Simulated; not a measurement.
# Atoms in Sr₂RuO₄

Sr₂RuO₄ in the tetragonal space group I4/mmm, with a = 3.878 Å and c = 12.887 Å. The picture shows the structure after relaxing cell and atoms with PBE.

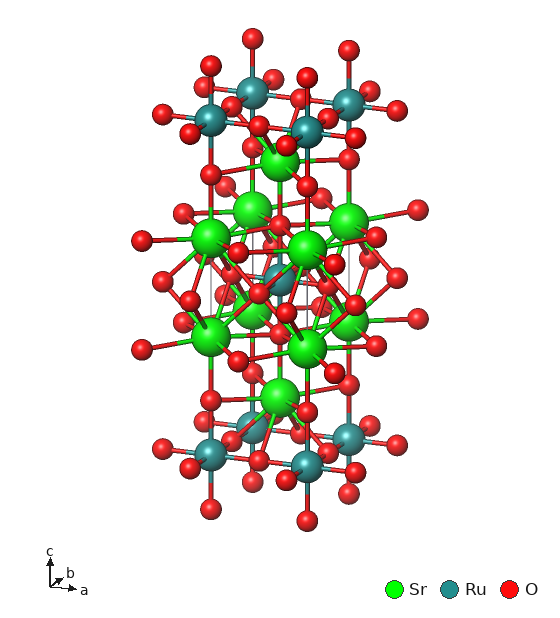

Atoms beyond the cell are drawn where they complete the neighbours of those inside.

**How many O atoms surround each Sr, and how far away?** Nine O, one at 2.45 Å and eight at 2.72–2.75 Å.

**How many O atoms surround each Ru, and how are they arranged?** Six O, at the corners of a distorted octahedron, four at 1.94 Å and two at 2.09 Å.

Cost of the run (cell relaxation, PBE, Sr2RuO4, 7 atoms, k-mesh 14×14×14, cutoff 420 eV): 57 s of wall time on 8 threads of Arm Neoverse V2, shared host.
